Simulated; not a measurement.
Molecular dynamics, with input and output: LuCoGe (part 1 of 6)

- system: LuCoGe (disordered cell, 18 atoms in the cell)
- method: DFT PBE, scalar-relativistic, plane waves, PAW, no spin polarisation

The structure derives from a Materials Project entry. It belongs to a series of runs on one base structure; here: quench, thermostat set-point from 2760 to 300 K. Figures and captions count atoms from 1; the log counts them from 0 in places.

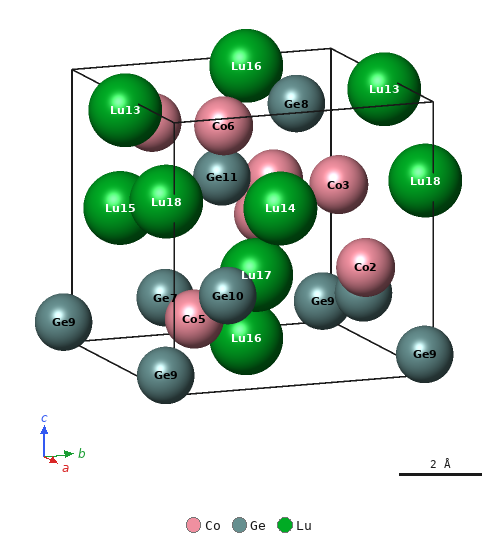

The starting structure (spheres-only view of the cell of the calculation, seen slightly off an axis; atoms are numbered from 1 in the order of the input). An atom can appear more than once, as a periodic image.

Input file:
```yaml
crystal:
  lattice:
    - [6.870530346, 0.0, 0.0]
    - [0.0, 6.870530346, 0.0]
    - [0.0, 0.0, 6.870530346]
  atoms:
    - { symbol: Co, position: [0.2064373373, 0.227414096, 0.8288643594] }
    - { symbol: Co, position: [0.9957750705, 0.7411851539, 0.4112203705] }
    - { symbol: Co, position: [0.6421490392, 0.7767875999, 0.643386907] }
    - { symbol: Co, position: [0.2406861195, 0.6830975186, 0.5928678824] }
    - { symbol: Co, position: [0.6713224786, 0.2076794315, 0.1993914513] }
    - { symbol: Co, position: [0.8356082152, 0.2561670216, 0.9371956139] }
    - { symbol: Ge, position: [0.2878550148, 0.2465238084, 0.1998186416] }
    - { symbol: Ge, position: [0.6547760882, 0.6081526748, 0.9563643499] }
    - { symbol: Ge, position: [0.0043264386, 0.9656861587, 0.0763576799] }
    - { symbol: Ge, position: [0.9606659774, 0.2224401737, 0.341363567] }
    - { symbol: Ge, position: [0.4445362481, 0.4035484681, 0.6619936675] }
    - { symbol: Ge, position: [0.7015316409, 0.8487584553, 0.2522032047] }
    - { symbol: Lu, position: [0.5275151558, 0.9977568418, 0.9537167727] }
    - { symbol: Lu, position: [0.9108703329, 0.4454178044, 0.633767616] }
    - { symbol: Lu, position: [0.3717718433, 0.0396872092, 0.5615119291] }
    - { symbol: Lu, position: [0.2123011295, 0.5892094656, 0.0095544978] }
    - { symbol: Lu, position: [0.562239916, 0.4897404433, 0.318083201] }
    - { symbol: Lu, position: [0.8812447146, 0.0165169438, 0.6864812219] }
basis:
  ecutwfc: 420
kpoints:
  mp_grid: { grid: [1, 1, 1] }
hamiltonian:
  xc: pbe
scf:
  occupations: { method: gaussian, width: 0.1 }
  convergence: { dr2_threshold: 1.0e-06 }
output:
  forces: true
  stress: true
  eigenvalues: true
md:
  timestep: 3.0
  n_steps: 240
  ensemble: nvt_langevin
  friction: 0.04
  temperature: 2760
  initial_velocities: maxwell_boltzmann
  seed: 440474
  temperature_schedule: [{ n_steps: 240, end_temperature: 300 }]
```

Launch command:
```bash
dft run input.yaml --threads 8 --pin off --max-ram 14336MiB --backend cpu --events-out ev --progress --plain --runs-dir out
```

Log:
```
Warning: md: disabling space-group detection — thermal motion breaks the input geometry's symmetry, so no spatial operation reduces the k-mesh or symmetrises the density; time reversal is kept, so that k and −k are solved as one point where they differ and the mesh holds both, and exact exchange and, on two spinor components, a DFT+U term hold to it where the run has them: on two components no moment then forms, and a state that bears one, which a typed moment (crystal.atoms[].spin; refused beside efield: under a hybrid functional) reaches, can lie lower, under hf by electronvolts; crystal.symmetry.detect: false (a key that needs symmetry detection or time reversal refuses this as the deck is read) with time_reversal: false beside it drops time reversal too
Warning: scf.convergence.dr2_threshold = 1e-6 eV is looser than this run's default, which is 1e-7 eV or tighter. The error in the forces grows as the threshold's square root, so leave the key out unless less accurate forces are enough
Warning: output.stress: scf.convergence.dr2_threshold = 1e-6 eV is looser than the 1.8e-9 eV advised for a printed stress (1e-10 eV for each atom of the cell: 18). What an SCF threshold leaves in a stress goes as its square root, and in the free energy as the threshold itself, and one threshold admits the most on a small cell: of the crystals measured, under no hybrid functional and no lock of the moments, on runs that ended without the residual-converged pass, on stresses that held no estimate of that error, the worst erred by over 100 MPa in a component at 1e-7 eV an atom and by under 5 at 1e-10. Set scf.convergence.dr2_threshold to 1.8e-9 eV or tighter. The threshold is an SCF's pass mark: one that does not reach it within its budget of iterations ends unconverged, or closes short of it on a stop that the run arms, and scf.convergence.dr2_threshold's page says what that costs each kind of run
Engine: dft, aarch64-unknown-linux-gnu
Pseudopotentials: kind: paw
Pseudopotential: Co, paw, valence charge 17, recommended cutoff 420 eV (normal), Co.paw
Pseudopotential: Ge, paw, valence charge 14, recommended cutoff 420 eV (normal), Ge.paw
Pseudopotential: Lu, paw, valence charge 25, recommended cutoff 420 eV (normal), Lu.paw
Functional definition: PBE
  parameter kappa = 0.804
  parameter beta = 0.06672455060314922
  exchange = pbe_x(kappa = kappa, mu = beta*pi^2/3)
  correlation = pbe_c(beta = beta)
Crystal: 18 atoms, lattice volume = 324.318 Å³
Basis set: ecut = 420 eV, 6355 PW (Γ), exchange–correlation on 96×96×96 points (8 copies of the dense FFT grid, shifted against one another)
Bands: 202, of which v1, the nominal top of the filled ones, is band 168 counted from 1 (167 counted from 0)
Symmetry: 1 space group operations
k-points: 1
Non-local potential: Co, projectors of the file, l = 0: 3, l = 1: 2, l = 2: 3, l = 3: 1
Non-local potential: Ge, projectors of the file, l = 0: 2, l = 1: 2, l = 2: 3, l = 3: 1
Non-local potential: Lu, projectors of the file, l = 0: 3, l = 1: 2, l = 2: 2, l = 3: 3
PAW form: soft (Blöchl's): semilocal exchange-correlation on the pseudo side does not see the compensation charge
PAW one-centre angular grid: Co, 590 points (default); XC on 64 Gauss nodes
PAW one-centre angular grid: Ge, 590 points (default); XC on 64 Gauss nodes
PAW one-centre angular grid: Lu, 590 points (default); XC on 64 Gauss nodes
Initial density: superposition of atomic densities (neutral atoms: chi_scale 0, normalization atom), corrected by the library's trained network
Initial wavefunctions: pseudopotential atomic-orbital guess
Functional: x = pbe(κ = 0.804, μ = 0.2195149727645171), c = pbe(β = 0.06672455060314922)
SCF iter   1: F=—  HF=-144919.899620 eV  |F-HF|=—  |Δ(HF+E_count)|=         —  Δρ=2.20e-2  dr2=1.35e0  ethr=1.77e-3  ⟨swp⟩=6.0  Hψ=868  notcnv=0  defer=5
preconditioner: auto → Resta (q_TF=auto, 2.744 Å⁻¹)  ε∞=7.0  [insulator: Δε(μ)=0.306 eV  Ē_g=14.023 eV  σ=0.100 eV  W_gap=0.97  n_scr=122 (ndim 8)  ℏωp=34.3 eV  f_vac=0.009  D(μ)=2.23/eV (n_scr^D=6)  ε∞_Penn≈7.0]
SCF iter   2: F=—  HF=-144919.744617 eV  |F-HF|=—  |Δ(HF+E_count)|=   1.55e-1  Δρ=1.08e-2  dr2=4.18e-1  ethr=4.01e-4  ⟨swp⟩=2.0  Hψ=412  notcnv=0  defer=18
SCF iter   3: F=—  HF=-144919.695419 eV  |F-HF|=—  |Δ(HF+E_count)|=   4.92e-2  Δρ=3.45e-3  dr2=3.20e-2  ethr=1.24e-4  ⟨swp⟩=2.0  Hψ=266  notcnv=0  defer=18
SCF iter   4: F=—  HF=-144919.693019 eV  |F-HF|=—  |Δ(HF+E_count)|=   2.40e-3  Δρ=1.47e-3  dr2=5.64e-3  ethr=9.52e-6  ⟨swp⟩=2.0  Hψ=323  notcnv=0  defer=18
SCF iter   5: F=—  HF=-144919.692497 eV  |F-HF|=—  |Δ(HF+E_count)|=   5.22e-4  Δρ=6.27e-4  dr2=1.19e-3  ethr=1.68e-6  ⟨swp⟩=3.0  Hψ=399  notcnv=0  defer=23
SCF iter   6: F=—  HF=-144919.691954 eV  |F-HF|=—  |Δ(HF+E_count)|=   5.42e-4  Δρ=2.68e-4  dr2=2.12e-4  ethr=3.54e-7  ⟨swp⟩=3.0  Hψ=413  notcnv=0  defer=23
SCF iter   7: F=—  HF=-144919.691960 eV  |F-HF|=—  |Δ(HF+E_count)|=   6.02e-6  Δρ=1.11e-4  dr2=3.72e-5  ethr=6.32e-8  ⟨swp⟩=2.0  Hψ=347  notcnv=0  defer=23
SCF iter   8: F=—  HF=-144919.691968 eV  |F-HF|=—  |Δ(HF+E_count)|=   7.79e-6  Δρ=6.13e-5  dr2=1.03e-5  ethr=1.11e-8  ⟨swp⟩=3.0  Hψ=413  notcnv=0  defer=23
SCF iter   9: F=—  HF=-144919.691963 eV  |F-HF|=—  |Δ(HF+E_count)|=   4.92e-6  Δρ=2.86e-5  dr2=2.54e-6  ethr=3.06e-9  ⟨swp⟩=3.0  Hψ=375  notcnv=0  defer=23
SCF iter  10: F=-144919.691963 eV  HF=-144919.691963 eV  |F-HF|=1.13e-7  |Δ(HF+E_count)|=   2.53e-7  Δρ=1.40e-5  dr2=5.79e-7  ethr=2.98e-10  ⟨swp⟩=14.0  Hψ=1484  notcnv=0
SCF 1 converged in 10 iterations: F = -144919.691963 eV  dr2 = 5.79e-7
  greatest PAW one-centre occupation: 1.001 electrons in one spin orbital (limit 2), on the Co atom at site 4 (counted from 0), in its partial waves of l = 1
md step     0: t =     0.00 fs  T =  2606.7 K (target 2760.0 K)  F+E_penalty+E_count = -144919.69196337 eV  E_kin = 6.064879 eV  P_inst = 11.8199 GPa  (10 SCF iters)
Initial density: handed on by an earlier stage of this run
Initial wavefunctions: those handed on with the density
iter 1 solved again at ethr=3.94e-5 eV; its pass at ethr=3.10e-3 eV (dr2=1.32e-1 eV) is discarded
SCF iter   1: F=—  HF=-144919.886613 eV  |F-HF|=—  |Δ(HF+E_count)|=         —  Δρ=6.95e-3  dr2=1.32e-1  ethr=3.94e-5  ⟨swp⟩=2.0  Hψ=1234  notcnv=0
preconditioner: auto → Resta (q_TF=auto, 2.744 Å⁻¹)  ε∞=7.0  [insulator: Δε(μ)=0.275 eV  Ē_g=14.026 eV  σ=0.100 eV  W_gap=0.95  n_scr=122 (ndim 8)  ℏωp=34.3 eV  f_vac=0.008  D(μ)=3.61/eV (n_scr^D=18)  ε∞_Penn≈7.0]
SCF iter   2: F=—  HF=-144919.873099 eV  |F-HF|=—  |Δ(HF+E_count)|=   1.35e-2  Δρ=3.37e-3  dr2=3.49e-2  ethr=3.94e-5  ⟨swp⟩=1.0  Hψ=202  notcnv=0
SCF iter   3: F=—  HF=-144919.870795 eV  |F-HF|=—  |Δ(HF+E_count)|=   2.30e-3  Δρ=1.23e-3  dr2=3.63e-3  ethr=1.04e-5  ⟨swp⟩=2.0  Hψ=400  notcnv=0
SCF iter   4: F=—  HF=-144919.870491 eV  |F-HF|=—  |Δ(HF+E_count)|=   3.04e-4  Δρ=3.95e-4  dr2=2.59e-4  ethr=1.08e-6  ⟨swp⟩=2.0  Hψ=315  notcnv=0
SCF iter   5: F=—  HF=-144919.870511 eV  |F-HF|=—  |Δ(HF+E_count)|=   1.99e-5  Δρ=2.52e-4  dr2=1.83e-4  ethr=7.71e-8  ⟨swp⟩=3.0  Hψ=402  notcnv=0
SCF iter   6: F=—  HF=-144919.870472 eV  |F-HF|=—  |Δ(HF+E_count)|=   3.90e-5  Δρ=1.16e-4  dr2=3.91e-5  ethr=5.43e-8  ⟨swp⟩=3.0  Hψ=428  notcnv=0
SCF iter   7: F=—  HF=-144919.870458 eV  |F-HF|=—  |Δ(HF+E_count)|=   1.42e-5  Δρ=3.95e-5  dr2=3.50e-6  ethr=1.16e-8  ⟨swp⟩=3.0  Hψ=378  notcnv=0
SCF iter   8: F=-144919.870457 eV  HF=-144919.870457 eV  |F-HF|=6.90e-7  |Δ(HF+E_count)|=   8.42e-7  Δρ=1.89e-5  dr2=9.05e-7  ethr=2.98e-10  ⟨swp⟩=11.0  Hψ=1407  notcnv=0
SCF 2 converged in 8 iterations: F = -144919.870457 eV  dr2 = 9.05e-7
[... from here on the iterations of each SCF are left out, up to the last one ...]
md step     1: t =     3.00 fs  T =  2440.9 K (target 2754.9 K)  F+E_penalty+E_count = -144919.87045664 eV  E_kin = 5.679133 eV  P_inst = 11.4905 GPa  (8 SCF iters)
[... from here on the SCF iterations and repeated set-up lines of each step are left out, up to the last step ...]
SCF 3 converged in 8 iterations: F = -144920.099239 eV  dr2 = 5.02e-7
md step     2: t =     6.00 fs  T =  2662.2 K (target 2744.6 K)  F+E_penalty+E_count = -144920.09923910 eV  E_kin = 6.194161 eV  P_inst = 11.4226 GPa  (8 SCF iters)
SCF 4 converged in 8 iterations: F = -144920.299042 eV  dr2 = 4.53e-7
md step     3: t =     9.00 fs  T =  2317.1 K (target 2734.4 K)  F+E_penalty+E_count = -144920.29904206 eV  E_kin = 5.391203 eV  P_inst = 10.9844 GPa  (8 SCF iters)
SCF 5 converged in 9 iterations: F = -144920.383640 eV  dr2 = 1.67e-7
md step     4: t =    12.00 fs  T =  2733.6 K (target 2724.1 K)  F+E_penalty+E_count = -144920.38363957 eV  E_kin = 6.360196 eV  P_inst = 11.2725 GPa  (9 SCF iters)
SCF 6 converged in 8 iterations: F = -144920.370998 eV  dr2 = 1.26e-7
md step     5: t =    15.00 fs  T =  2465.0 K (target 2713.9 K)  F+E_penalty+E_count = -144920.37099799 eV  E_kin = 5.735269 eV  P_inst = 11.1229 GPa  (8 SCF iters)
SCF 7 converged in 7 iterations: F = -144920.320949 eV  dr2 = 3.14e-7
md step     6: t =    18.00 fs  T =  2599.7 K (target 2703.6 K)  F+E_penalty+E_count = -144920.32094883 eV  E_kin = 6.048663 eV  P_inst = 11.3020 GPa  (7 SCF iters)
SCF 8 converged in 7 iterations: F = -144920.262047 eV  dr2 = 3.18e-7
md step     7: t =    21.00 fs  T =  2575.3 K (target 2693.4 K)  F+E_penalty+E_count = -144920.26204749 eV  E_kin = 5.992009 eV  P_inst = 11.4085 GPa  (7 SCF iters)
SCF 9 converged in 7 iterations: F = -144920.252219 eV  dr2 = 3.84e-7
md step     8: t =    24.00 fs  T =  2658.7 K (target 2683.1 K)  F+E_penalty+E_count = -144920.25221921 eV  E_kin = 6.185976 eV  P_inst = 11.6009 GPa  (7 SCF iters)
SCF 10 converged in 8 iterations: F = -144920.310673 eV  dr2 = 3.35e-7
md step     9: t =    27.00 fs  T =  2669.6 K (target 2672.9 K)  F+E_penalty+E_count = -144920.31067268 eV  E_kin = 6.211210 eV  P_inst = 11.6498 GPa  (8 SCF iters)
SCF 11 converged in 11 iterations: F = -144920.394905 eV  dr2 = 1.27e-7
md step    10: t =    30.00 fs  T =  2828.1 K (target 2662.6 K)  F+E_penalty+E_count = -144920.39490471 eV  E_kin = 6.580138 eV  P_inst = 11.7467 GPa  (11 SCF iters)
SCF 12 converged in 8 iterations: F = -144920.464300 eV  dr2 = 6.87e-7
md step    11: t =    33.00 fs  T =  2900.5 K (target 2652.4 K)  F+E_penalty+E_count = -144920.46429980 eV  E_kin = 6.748434 eV  P_inst = 11.8079 GPa  (8 SCF iters)
SCF 13 converged in 9 iterations: F = -144920.551579 eV  dr2 = 1.99e-7
md step    12: t =    36.00 fs  T =  3529.8 K (target 2642.1 K)  F+E_penalty+E_count = -144920.55157881 eV  E_kin = 8.212819 eV  P_inst = 12.3529 GPa  (9 SCF iters)
SCF 14 converged in 9 iterations: F = -144920.629329 eV  dr2 = 1.63e-7
md step    13: t =    39.00 fs  T =  3473.5 K (target 2631.9 K)  F+E_penalty+E_count = -144920.62932928 eV  E_kin = 8.081679 eV  P_inst = 12.4539 GPa  (9 SCF iters)
SCF 15 converged in 9 iterations: F = -144920.663219 eV  dr2 = 3.66e-7
md step    14: t =    42.00 fs  T =  3147.0 K (target 2621.6 K)  F+E_penalty+E_count = -144920.66321896 eV  E_kin = 7.321997 eV  P_inst = 12.4008 GPa  (9 SCF iters)
SCF 16 converged in 9 iterations: F = -144920.619101 eV  dr2 = 1.43e-7
md step    15: t =    45.00 fs  T =  3192.7 K (target 2611.4 K)  F+E_penalty+E_count = -144920.61910142 eV  E_kin = 7.428468 eV  P_inst = 12.6994 GPa  (9 SCF iters)
SCF 17 converged in 9 iterations: F = -144920.435346 eV  dr2 = 3.83e-7
md step    16: t =    48.00 fs  T =  3244.4 K (target 2601.1 K)  F+E_penalty+E_count = -144920.43534645 eV  E_kin = 7.548589 eV  P_inst = 13.1389 GPa  (9 SCF iters)
SCF 18 converged in 9 iterations: F = -144920.164463 eV  dr2 = 3.91e-7
md step    17: t =    51.00 fs  T =  2434.2 K (target 2590.9 K)  F+E_penalty+E_count = -144920.16446344 eV  E_kin = 5.663532 eV  P_inst = 12.9794 GPa  (9 SCF iters)
SCF 19 converged in 9 iterations: F = -144919.920917 eV  dr2 = 1.86e-7
md step    18: t =    54.00 fs  T =  2229.8 K (target 2580.6 K)  F+E_penalty+E_count = -144919.92091743 eV  E_kin = 5.188092 eV  P_inst = 13.2072 GPa  (9 SCF iters)
SCF 20 converged in 9 iterations: F = -144919.759824 eV  dr2 = 3.56e-7
md step    19: t =    57.00 fs  T =  1845.4 K (target 2570.4 K)  F+E_penalty+E_count = -144919.75982370 eV  E_kin = 4.293744 eV  P_inst = 13.1467 GPa  (9 SCF iters)
SCF 21 converged in 10 iterations: F = -144919.784445 eV  dr2 = 4.61e-7
md step    20: t =    60.00 fs  T =  1637.6 K (target 2560.1 K)  F+E_penalty+E_count = -144919.78444503 eV  E_kin = 3.810082 eV  P_inst = 12.9621 GPa  (10 SCF iters)
SCF 22 converged in 8 iterations: F = -144919.967524 eV  dr2 = 8.77e-7
md step    21: t =    63.00 fs  T =  1783.7 K (target 2549.9 K)  F+E_penalty+E_count = -144919.96752379 eV  E_kin = 4.150210 eV  P_inst = 12.8078 GPa  (8 SCF iters)
SCF 23 converged in 8 iterations: F = -144920.158258 eV  dr2 = 6.44e-7
md step    22: t =    66.00 fs  T =  2339.9 K (target 2539.6 K)  F+E_penalty+E_count = -144920.15825818 eV  E_kin = 5.444300 eV  P_inst = 12.9014 GPa  (8 SCF iters)
SCF 24 converged in 9 iterations: F = -144920.245998 eV  dr2 = 2.29e-7
md step    23: t =    69.00 fs  T =  2740.1 K (target 2529.4 K)  F+E_penalty+E_count = -144920.24599789 eV  E_kin = 6.375254 eV  P_inst = 12.9488 GPa  (9 SCF iters)
SCF 25 converged in 9 iterations: F = -144920.277225 eV  dr2 = 3.39e-7
md step    24: t =    72.00 fs  T =  2742.4 K (target 2519.1 K)  F+E_penalty+E_count = -144920.27722494 eV  E_kin = 6.380636 eV  P_inst = 12.7307 GPa  (9 SCF iters)
SCF 26 converged in 9 iterations: F = -144920.281777 eV  dr2 = 2.70e-7
md step    25: t =    75.00 fs  T =  2363.3 K (target 2508.9 K)  F+E_penalty+E_count = -144920.28177666 eV  E_kin = 5.498740 eV  P_inst = 12.2780 GPa  (9 SCF iters)
SCF 27 converged in 8 iterations: F = -144920.327402 eV  dr2 = 5.63e-7
md step    26: t =    78.00 fs  T =  2226.7 K (target 2498.6 K)  F+E_penalty+E_count = -144920.32740249 eV  E_kin = 5.180744 eV  P_inst = 12.0109 GPa  (8 SCF iters)
SCF 28 converged in 8 iterations: F = -144920.431665 eV  dr2 = 8.28e-7
md step    27: t =    81.00 fs  T =  2556.3 K (target 2488.4 K)  F+E_penalty+E_count = -144920.43166517 eV  E_kin = 5.947741 eV  P_inst = 12.0398 GPa  (8 SCF iters)
SCF 29 converged in 8 iterations: F = -144920.488091 eV  dr2 = 7.33e-7
md step    28: t =    84.00 fs  T =  2807.1 K (target 2478.1 K)  F+E_penalty+E_count = -144920.48809118 eV  E_kin = 6.531132 eV  P_inst = 12.0928 GPa  (8 SCF iters)
SCF 30 converged in 9 iterations: F = -144920.493417 eV  dr2 = 2.49e-7
md step    29: t =    87.00 fs  T =  2827.2 K (target 2467.9 K)  F+E_penalty+E_count = -144920.49341718 eV  E_kin = 6.578092 eV  P_inst = 12.0768 GPa  (9 SCF iters)
SCF 31 converged in 10 iterations: F = -144920.455666 eV  dr2 = 2.10e-7
md step    30: t =    90.00 fs  T =  2552.6 K (target 2457.6 K)  F+E_penalty+E_count = -144920.45566587 eV  E_kin = 5.939002 eV  P_inst = 11.9080 GPa  (10 SCF iters)
SCF 32 converged in 7 iterations: F = -144920.390828 eV  dr2 = 3.45e-7
md step    31: t =    93.00 fs  T =  2388.9 K (target 2447.4 K)  F+E_penalty+E_count = -144920.39082789 eV  E_kin = 5.558263 eV  P_inst = 11.8556 GPa  (7 SCF iters)
SCF 33 converged in 9 iterations: F = -144920.188465 eV  dr2 = 3.88e-7
md step    32: t =    96.00 fs  T =  2629.6 K (target 2437.1 K)  F+E_penalty+E_count = -144920.18846471 eV  E_kin = 6.118152 eV  P_inst = 12.2041 GPa  (9 SCF iters)
SCF 34 converged in 7 iterations: F = -144919.892462 eV  dr2 = 6.43e-7
md step    33: t =    99.00 fs  T =  2079.3 K (target 2426.9 K)  F+E_penalty+E_count = -144919.89246187 eV  E_kin = 4.837891 eV  P_inst = 12.0002 GPa  (7 SCF iters)
SCF 35 converged in 9 iterations: F = -144919.719623 eV  dr2 = 5.52e-7
md step    34: t =   102.00 fs  T =  1848.4 K (target 2416.6 K)  F+E_penalty+E_count = -144919.71962285 eV  E_kin = 4.300745 eV  P_inst = 11.9660 GPa  (9 SCF iters)
SCF 36 converged in 8 iterations: F = -144919.641472 eV  dr2 = 8.94e-7
md step    35: t =   105.00 fs  T =  1658.2 K (target 2406.4 K)  F+E_penalty+E_count = -144919.64147175 eV  E_kin = 3.858110 eV  P_inst = 11.8968 GPa  (8 SCF iters)
SCF 37 converged in 8 iterations: F = -144919.615264 eV  dr2 = 1.71e-7
md step    36: t =   108.00 fs  T =  1583.6 K (target 2396.1 K)  F+E_penalty+E_count = -144919.61526422 eV  E_kin = 3.684604 eV  P_inst = 11.8678 GPa  (8 SCF iters)
SCF 38 converged in 9 iterations: F = -144919.664033 eV  dr2 = 1.60e-7
```

Cost: the PBE dynamics run behind this (18 atoms in its input) took 6.3 min of wall time on 8 threads of Arm Neoverse V1, with a peak memory of 0.6 GiB. The host was shared, and the program was a development build.
